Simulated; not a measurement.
The crystal is ZrO2 (P4_2/nmc).

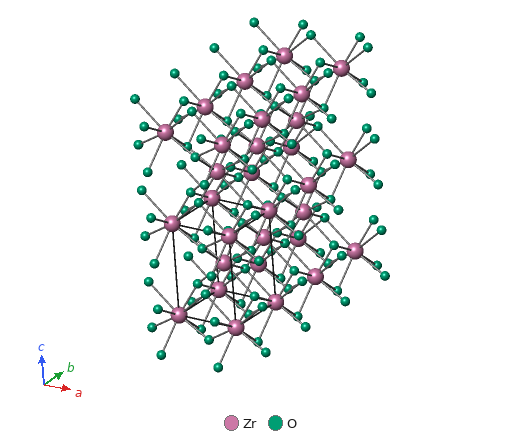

The structure (zirconium pink, oxygen teal). 1×3×2 cells are drawn. Some periodic images of atoms are drawn too.

```cif
data_structure
_symmetry_space_group_name_H-M 'P 1'
_symmetry_Int_Tables_number 1
_cell_length_a 3.5961
_cell_length_b 3.5961
_cell_length_c 5.1770
_cell_angle_alpha 90.000
_cell_angle_beta 90.000
_cell_angle_gamma 90.000
_cell_volume 66.95
loop_
_atom_site_label
_atom_site_type_symbol
_atom_site_fract_x
_atom_site_fract_y
_atom_site_fract_z
_atom_site_occupancy
Zr1 Zr 0.00000 0.00000 0.00000 1
Zr2 Zr 0.50000 0.50000 0.50000 1
O3 O 0.00000 0.50000 0.20300 1
O4 O 0.00000 0.50000 0.70300 1
O5 O 0.50000 0.00000 0.29700 1
O6 O 0.50000 0.00000 0.79700 1
```

The cell and positions come from the Crystallography Open Database and are kept as given unless a step says otherwise. This is not the form that ZrO2 usually takes at ambient conditions.

Gaps computed with an electronic-structure code without a self-energy: PBE 4.02 eV, HSE06 5.68 eV and HSE06+SOC 5.68 eV.

Question: What gap should G0W0 on PBE give (6×6×4 mesh, 1126 empty bands, screening to 380 eV, hard PAW files)?

About 5.74 eV: on its mesh the run moves the gap from 4.03 eV by +1.72 eV. Among the scalar-relativistic levels given, HSE06 is nearest (−0.06 eV). Bands and cutoff are finite, so the gap is not at the basis limit. The miss can reach some tenths of an eV and take either sign; the mesh is an error of its own. The many-body steps are scalar-relativistic: spin-orbit coupling is not in them.

Wall times in the study that this comes from, which may hold more runs than are used here (ZrO2, 6 atoms), all on 1 × NVIDIA H100 80GB HBM3 (shared by up to 3 runs) with 4 threads of AMD EPYC 7R13 (Zen 3), shared host:

| run | level | k-mesh | cutoff | empty bands | screening cutoff | frequencies | wall time |
| --- | --- | --- | --- | --- | --- | --- | --- |
| SCF and bands | PBE | 6×6×4 | 420 eV | – | – | – | 3.4 s |
| G0W0 | PBE | 6×6×4 | 930 eV | 175 | 110 eV | contour deformation | 40 s |
| G0W0 | PBE | 6×6×4 | 930 eV | 398 | 190 eV | contour deformation | 85 s |
| G0W0 | PBE | 6×6×4 | 930 eV | 674 | 270 eV | contour deformation | 2.5 min |
| G0W0 | PBE | 6×6×4 | 930 eV | 1126 | 380 eV | contour deformation | 6.4 min |
| G0W0 | PBE | 8×8×6 | 930 eV | 175 | 110 eV | contour deformation | 3.2 min |
| SCF and bands | HSE06 | 4×4×4 | 420 eV | – | – | – | 11 s |
| G0W0 | HSE06 | 6×6×4 | 930 eV | 398 | 190 eV | contour deformation | 3.6 min |
| SCF and bands | PBE, spin-orbit | 6×6×4 | 420 eV | – | – | – | 11 s |
| SCF and bands | HSE06, spin-orbit | 4×4×4 | 420 eV | – | – | – | 38 s |
| G0W0 | PBE0 | 6×6×4 | 930 eV | 398 | 190 eV | contour deformation | 3.2 min |

[Paths, hosts, dates, memory and timing lines, banners, echoed tables and standing remarks are left out of the program output.]

[Logs are printed without paths, hosts, clocks, repeated set-up lines and the standing remarks that a program may print on its own settings, such as how far it seeks lower states.]

[Runs of the session that timed out or met a known fault of the program may be left out.]

[Cells called generated may have been cut or substituted from an entry of the Crystallography Open Database or the Materials Project.]

[Hosts, paths, dates, database ids (printed as entryN), source tags and the programs' standing remarks are cut or masked in the printed files.]
